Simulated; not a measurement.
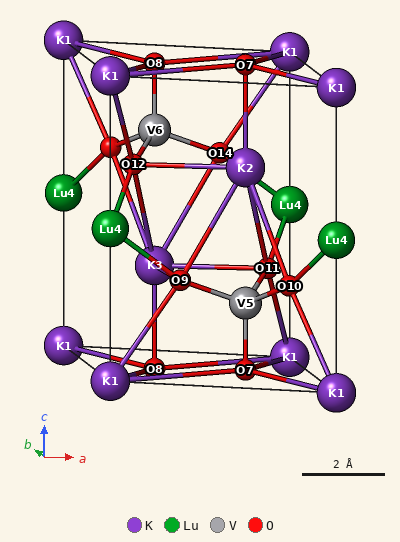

Fig. 1: The structure (ball-and-stick view of the cell of the calculation, seen slightly off an axis; atoms are numbered from 1 in the order of the input).

**Field-gradient calculation of K₃LuV₂O₈ (part 1 of 2)**

The run: field-gradient calculation of K₃LuV₂O₈ (Cm, 14 atoms in the cell). Method and program: DFT, PBE, plane-wave PAW, default files, scalar-relativistic, no spin polarisation.

It belongs to a series of runs on one base structure; here: atom 11 (O) moved by 0.05 A. Figures and captions count atoms from 1; the log counts them from 0 in places.

**Log**
```
Lu: projections on atomic orbitals take those of the free atom [Kr 4d10] 4f14 5s2 5p6 5d1 6s2, of charge +0.00 (hamiltonian.pseudopotentials.projection_atoms); the dataset's partial waves leave at most 5.1e-5 of an orbital's norm unspanned inside its sphere
Lu: output.efg is read without spin–orbit coupling, which moves field gradients at and beside such atoms by some per cent and up to a factor of two; PAW files take it under magnetization.noncollinear and magnetization.spin_orbit
Engine: dft, aarch64-unknown-linux-gnu
Pseudopotentials: kind: paw
Pseudopotential: K, paw, valence charge 9, recommended cutoff 420 eV (normal), K.paw
Pseudopotential: Lu, paw, valence charge 25, recommended cutoff 420 eV (normal), Lu.paw
Pseudopotential: V, paw, valence charge 13, recommended cutoff 420 eV (normal), V.paw
Pseudopotential: O, paw, valence charge 6, recommended cutoff 420 eV (normal), O.paw
Functional definition: PBE
  parameter kappa = 0.804
  parameter beta = 0.06672455060314922
  exchange = pbe_x(kappa = kappa, mu = beta*pi^2/3)
  correlation = pbe_c(beta = beta)
Crystal: 14 atoms, lattice volume = 224.978 Å³
Basis set: ecut = 420 eV, 4393 PW (Γ), exchange–correlation on 80×80×108 points (8 copies of the dense FFT grid, shifted against one another)
Bands: 77, of which v1, the nominal top of the filled ones, is band 63 counted from 1 (62 counted from 0)
Symmetry: 2 space group operations
Space group: Cm (ITA 8), of the structure as read, at distance tolerance 6.1e-5 Å
k-points: 17 of 48 (time reversal used)
Non-local potential: K, projectors of the file, l = 0: 3, l = 1: 2, l = 2: 2
Non-local potential: Lu, projectors of the file, l = 0: 3, l = 1: 2, l = 2: 2, l = 3: 3
Non-local potential: V, projectors of the file, l = 0: 3, l = 1: 2, l = 2: 3, l = 3: 1
Non-local potential: O, projectors of the file, l = 0: 2, l = 1: 2, l = 2: 1
PAW form: soft (Blöchl's): semilocal exchange-correlation on the pseudo side does not see the compensation charge
PAW one-centre angular grid: K, 110 points (default); XC on 64 Gauss nodes
PAW one-centre angular grid: Lu, 590 points (default); XC on 64 Gauss nodes
PAW one-centre angular grid: V, 590 points (default); XC on 64 Gauss nodes
PAW one-centre angular grid: O, 110 points (default); XC on 64 Gauss nodes
Initial density: superposition of atomic densities (neutral atoms: chi_scale 0, normalization atom), corrected by the library's trained network
Initial wavefunctions: pseudopotential atomic-orbital guess
Functional: x = pbe(κ = 0.804, μ = 0.2195149727645171), c = pbe(β = 0.06672455060314922)
SCF iter   1: F=—  HF=-29726.436149 eV  |F-HF|=—  |Δ(HF+E_count)|=         —  Δρ=2.17e-3  dr2=1.93e-2  ethr=1.77e-3  ⟨swp⟩=6.9  Hψ=5921  notcnv=0  defer=7
preconditioner: auto → Resta (q_TF=auto, 2.477 Å⁻¹)  ε∞=5.1  [insulator: Δε(μ)=3.323 eV  Ē_g=12.317 eV  σ=0.020 eV  W_gap=1.00  n_scr=52 (ndim 8)  ℏωp=25.0 eV  f_vac=0.115  D(μ)=0.00/eV (n_scr^D=0)  ε∞_Penn≈5.1]
SCF iter   2: F=—  HF=-29726.429016 eV  |F-HF|=—  |Δ(HF+E_count)|=   7.13e-3  Δρ=1.37e-3  dr2=3.83e-3  ethr=1.53e-5  ⟨swp⟩=3.0  Hψ=2752  notcnv=0  defer=170
SCF iter   3: F=—  HF=-29726.428912 eV  |F-HF|=—  |Δ(HF+E_count)|=   1.04e-4  Δρ=7.05e-4  dr2=1.59e-3  ethr=3.04e-6  ⟨swp⟩=2.0  Hψ=1961  notcnv=0  defer=170
SCF iter   4: F=—  HF=-29726.428934 eV  |F-HF|=—  |Δ(HF+E_count)|=   2.22e-5  Δρ=5.79e-4  dr2=1.04e-3  ethr=1.26e-6  ⟨swp⟩=2.0  Hψ=2226  notcnv=0  defer=170
SCF iter   5: F=—  HF=-29726.428834 eV  |F-HF|=—  |Δ(HF+E_count)|=   1.01e-4  Δρ=1.34e-4  dr2=5.18e-5  ethr=8.27e-7  ⟨swp⟩=2.0  Hψ=1641  notcnv=0  defer=170
SCF iter   6: F=—  HF=-29726.428725 eV  |F-HF|=—  |Δ(HF+E_count)|=   1.09e-4  Δρ=9.22e-5  dr2=1.92e-5  ethr=4.11e-8  ⟨swp⟩=3.0  Hψ=2204  notcnv=0  defer=170
SCF iter   7: F=—  HF=-29726.428734 eV  |F-HF|=—  |Δ(HF+E_count)|=   8.71e-6  Δρ=4.12e-5  dr2=4.89e-6  ethr=1.53e-8  ⟨swp⟩=3.0  Hψ=2102  notcnv=0  defer=170
SCF iter   8: F=—  HF=-29726.428729 eV  |F-HF|=—  |Δ(HF+E_count)|=   4.93e-6  Δρ=2.00e-5  dr2=1.14e-6  ethr=3.88e-9  ⟨swp⟩=3.0  Hψ=2841  notcnv=0  defer=170
SCF iter   9: F=—  HF=-29726.428729 eV  |F-HF|=—  |Δ(HF+E_count)|=   3.54e-7  Δρ=1.67e-5  dr2=7.75e-7  ethr=9.01e-10  ⟨swp⟩=2.7  Hψ=2208  notcnv=0  defer=170
SCF iter  10: F=—  HF=-29726.428729 eV  |F-HF|=—  |Δ(HF+E_count)|=   1.38e-8  Δρ=1.08e-5  dr2=3.54e-7  ethr=6.15e-10  ⟨swp⟩=2.0  Hψ=2160  notcnv=0  defer=170
SCF iter  11: F=-29726.428729 eV  HF=-29726.428729 eV  |F-HF|=5.18e-8  |Δ(HF+E_count)|=   4.64e-8  Δρ=5.72e-6  dr2=9.50e-8  ethr=7.94e-11  ⟨swp⟩=15.6  Hψ=13913  notcnv=0
SCF 1 converged in 11 iterations: F = -29726.428729 eV  dr2 = 9.50e-8
  greatest PAW one-centre occupation: 1.000 electrons in one spin orbital (limit 2), on the V atom at site 5 (counted from 0), in its partial waves of l = 0
```

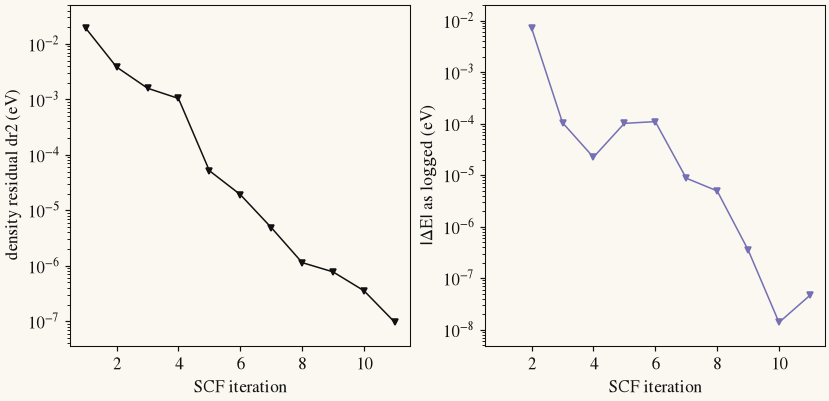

Fig. 2: Convergence of the self-consistent field: density residual dr2 and size of the energy change against the SCF iteration. The residual falls at every step.

```
SCF converged after 11 iterations
Free energy (F): -29726.428729 eV
Harris-Foulkes:  -29726.428729 eV  (|F-HF|=5.18e-8)
Internal energy: -29726.428729 eV  (E = F + TS)
E sigma→0 (E₀):  -29726.428729 eV
Fermi energy:    6.646524 eV
--- Per-component energies (eV) ---
  E_band       = -1052.293524
  E_kinetic    = 3256.959088
  E_local      = -17042.175589  (includes V_loc(G=0)·N_el)
  E_nonlocal   = 895.795137
  E_hartree    = 7041.016594
  E_xc         = -1478.458883
  E_vxc        = -1841.021862  (∫ρ·V_xc dr)
  E_paw        = -13202.625756  (= ΣΔE_a)
  E_vpaw       = -403.902675  (= ΣTr[D̂ρ^β])
  E_aug_tail   = 0.019909  (compensation charges beyond the density's cutoff)
  E_ewald      = -9196.959230
  E_smearing   = -0.000000  (= −TS)
  E_closure    = -0.000000  (closes the sum)
  Σ components = -29726.428729   (vs F -29726.428729, Δ=0.00e0)
--- Forces (eV/Å), atoms counted from 1 ---
  atom   1  K      0.00000000    -0.00653163     0.00239077
  atom   2  K      0.00000000     0.00588423    -0.00862877
  atom   3  K     -0.00000000     0.01306649     0.00656577
  atom   4  Lu     0.00000000     0.01466625     0.11076203
  atom   5  V      0.00000000     0.80584118     0.25691168
  atom   6  V      0.00000000     0.00689679    -0.03342962
  atom   7  O      0.00000000    -0.03390062     0.15359863
  atom   8  O      0.00000000    -0.00288170     0.02270511
  atom   9  O      0.19000273     0.16171259    -0.08054133
  atom  10  O     -0.19000273     0.16171259    -0.08054133
  atom  11  O     -0.00000000    -1.18389102    -0.43048640
  atom  12  O      0.00000000     0.06328314     0.03539273
  atom  13  O      0.02222818    -0.00292693     0.02268983
  atom  14  O     -0.02222818    -0.00292693     0.02268983
  max |Σ_I F_I| component: 7.89e-5 eV/Å
--- Stress (GPa, compression-positive) ---
        2.181925       0.000000       0.000000
        0.000000       1.503678      -0.140899
        0.000000      -0.140899       1.111359
  P = ⅓ Tr σ = 1.5990 GPa (15.990 kbar)
--- PAW observables at the nuclei: V_zz in 10²¹ V/m², potentials from the cell's mean, atoms counted from 1 ---
  atom   1  K  V_zz =    -1.505962   η = 0.0257   by run symmetry: allowed   C_q = -2.1958 MHz
            electrostatic potential = -2065.991691 V   contact ρ = 34766.190113 e/Å³
  atom   2  K  V_zz =    -0.294930   η = 0.0269   by run symmetry: allowed   C_q = -0.4300 MHz
            electrostatic potential = -2066.251946 V   contact ρ = 34767.011593 e/Å³
  atom   3  K  V_zz =    -0.385436   η = 0.5866   by run symmetry: allowed   C_q = -0.5620 MHz
            electrostatic potential = -2066.276246 V   contact ρ = 34767.019529 e/Å³
  atom   4  Lu V_zz =    -9.036042   η = 0.2569   by run symmetry: allowed   C_q = -762.5319 MHz
            electrostatic potential = -13863.007744 V   contact ρ = 6964827.871643 e/Å³
  atom   5  V  V_zz =    -3.145632   η = 0.3507   by run symmetry: allowed   C_q = +3.9552 MHz
            electrostatic potential = -2686.846456 V   contact ρ = 66020.330778 e/Å³
  atom   6  V  V_zz =    -2.974125   η = 0.0066   by run symmetry: allowed   C_q = +3.7395 MHz
            electrostatic potential = -2687.014821 V   contact ρ = 66020.983160 e/Å³
  atom   7  O  V_zz =    +0.381435   η = 0.9579   by run symmetry: allowed   C_q = -0.2359 MHz
            electrostatic potential = -621.617954 V   contact ρ = 2160.011138 e/Å³
  atom   8  O  V_zz =    +0.175223   η = 0.0656   by run symmetry: allowed   C_q = -0.1084 MHz
            electrostatic potential = -621.723151 V   contact ρ = 2159.918949 e/Å³
  atom   9  O  V_zz =    -2.128879   η = 0.8391   by run symmetry: allowed   C_q = +1.3168 MHz
            electrostatic potential = -621.349960 V   contact ρ = 2157.808092 e/Å³
  atom  10  O  V_zz =    -2.128879   η = 0.8391   by run symmetry: allowed   C_q = +1.3168 MHz
            electrostatic potential = -621.349960 V   contact ρ = 2157.808092 e/Å³
  atom  11  O  V_zz =    +2.331579   η = 0.8303   by run symmetry: allowed   C_q = -1.4421 MHz
            electrostatic potential = -621.472772 V   contact ρ = 2157.683193 e/Å³
  atom  12  O  V_zz =    -1.990769   η = 0.9262   by run symmetry: allowed   C_q = +1.2313 MHz
            electrostatic potential = -621.432382 V   contact ρ = 2157.747083 e/Å³
  atom  13  O  V_zz =    -2.034996   η = 0.9464   by run symmetry: allowed   C_q = +1.2587 MHz
            electrostatic potential = -621.427263 V   contact ρ = 2157.725281 e/Å³
  atom  14  O  V_zz =    -2.034996   η = 0.9464   by run symmetry: allowed   C_q = +1.2587 MHz
            electrostatic potential = -621.427263 V   contact ρ = 2157.725281 e/Å³
--- Band table (eV; the first three rows and the last of 17) ---
  k-point 0: bands = ["-58.4646", "-58.3618", "-47.9870", "-32.4394", "-32.4172", "-32.3658", "-32.3353", "-32.3116", "-32.3109", "-22.7238", "-22.5956", "-22.5719", "-18.9378", "-18.9343", "-18.9076", "-11.3927", "-10.9637", "-10.8929", "-10.8281", "-10.6109", "-10.5386", "-10.4801", "-10.3047", "-6.2328", "-6.2320", "-6.1909", "-6.1879", "-6.1872", "-6.1326", "-6.1270", "-6.1231", "-6.0686", "1.4387", "1.7617", "1.8122", "2.1433", "2.1557", "2.2305", "2.2525", "2.2905", "2.3702", "2.5033", "2.5059", "2.7776", "3.1393", "3.1642", "3.2515", "3.2658", "3.3588", "3.3861", "3.4074", "3.4119", "3.5536", "3.5932", "3.6599", "3.7092", "3.9403", "4.6999", "4.7550", "4.7705", "4.8487", "4.8793", "4.8873", "8.2866", "8.3124", "8.9273", "8.9378", "10.0212", "10.0980", "10.2313", "10.2372", "10.3393", "10.3436", "10.4630", "12.4108", "12.4440", "12.7768"]
  k-point 1: bands = ["-58.4646", "-58.3618", "-47.9870", "-32.4394", "-32.4172", "-32.3658", "-32.3353", "-32.3116", "-32.3109", "-22.7239", "-22.5957", "-22.5718", "-18.9378", "-18.9343", "-18.9071", "-11.3968", "-10.9891", "-10.8950", "-10.8330", "-10.6085", "-10.5386", "-10.4390", "-10.3154", "-6.2480", "-6.2476", "-6.2190", "-6.1678", "-6.1665", "-6.1400", "-6.1332", "-6.0863", "-6.0500", "1.4565", "1.7769", "1.8241", "2.1537", "2.1625", "2.1873", "2.2282", "2.2586", "2.2741", "2.4764", "2.4804", "2.6448", "3.2027", "3.2232", "3.2659", "3.3031", "3.3581", "3.3898", "3.4467", "3.4626", "3.5554", "3.5775", "3.6602", "3.7086", "4.1005", "4.6068", "4.6325", "4.7100", "4.8406", "4.9110", "4.9135", "8.3722", "8.3974", "8.8959", "8.9084", "9.9109", "9.9909", "10.0837", "10.4545", "10.5000", "10.5774", "10.9014", "11.9688", "12.4122", "12.4509"]
  k-point 2: bands = ["-58.4646", "-58.3618", "-47.9870", "-32.4395", "-32.4173", "-32.3658", "-32.3353", "-32.3116", "-32.3109", "-22.7234", "-22.5953", "-22.5718", "-18.9385", "-18.9345", "-18.9071", "-11.3309", "-11.0770", "-10.8920", "-10.7690", "-10.6195", "-10.6158", "-10.4353", "-10.3224", "-6.2313", "-6.2239", "-6.1896", "-6.1624", "-6.1249", "-6.1177", "-6.1137", "-6.0908", "-6.0723", "1.4136", "1.7548", "1.7990", "2.0116", "2.0964", "2.1843", "2.2470", "2.2619", "2.4088", "2.5974", "2.6501", "2.7797", "3.0077", "3.1280", "3.2316", "3.3158", "3.3392", "3.3590", "3.3675", "3.5411", "3.5702", "3.5891", "3.7279", "3.8381", "3.9407", "4.3328", "4.5978", "4.6515", "4.7388", "4.8094", "4.9312", "8.4622", "8.5680", "8.8383", "8.9961", "9.7942", "10.0534", "10.0839", "10.2942", "10.4411", "10.5203", "10.8518", "12.5082", "12.5361", "12.8601"]
  k-point 16: bands = ["-58.4646", "-58.3618", "-47.9870", "-32.4395", "-32.4173", "-32.3658", "-32.3353", "-32.3117", "-32.3109", "-22.7231", "-22.5948", "-22.5717", "-18.9386", "-18.9356", "-18.9059", "-11.1947", "-11.1829", "-11.0011", "-10.7508", "-10.6334", "-10.6019", "-10.4209", "-10.3312", "-6.2266", "-6.2189", "-6.1913", "-6.1189", "-6.1014", "-6.0923", "-6.0803", "-6.0636", "-6.0525", "1.3743", "1.7434", "1.7684", "1.9367", "2.0238", "2.1137", "2.2594", "2.4120", "2.4862", "2.5023", "2.6471", "2.7150", "2.9964", "3.0724", "3.1519", "3.3133", "3.3288", "3.3519", "3.3597", "3.4831", "3.6307", "3.7355", "3.8231", "3.9017", "4.0148", "4.1321", "4.4234", "4.4934", "4.6904", "4.7715", "4.8334", "8.6310", "8.7551", "8.8527", "9.0162", "9.7567", "9.9642", "10.1746", "10.1978", "10.4856", "10.5844", "12.1424", "12.4577", "12.6129", "12.7774"]
--- Löwdin populations: 14 sites ---
  site symbol       q [e]
     0      K      8.1558
     1      K      8.1753
     2      K      8.1755
     3     Lu     24.0516
     4      V     11.6803
     5      V     11.6845
     6      O      6.6535
     7      O      6.6651
     8      O      6.7088
     9      O      6.7088
    10      O      6.7306
    11      O      6.7172
    12      O      6.7161
    13      O      6.7161
  spilling = 0.003659 (of n_electrons = 126.000000)
```

The run behind this (14 atoms in its input) needed 77 s of wall time on one thread of Arm Neoverse V1, with a peak memory of 0.61 GiB. Command: `dft run input.yaml --threads 1 --pin off --max-ram 3072MiB --backend cpu --events-out ev --progress --plain --runs-dir out`. The host was shared, and the program was a development build.
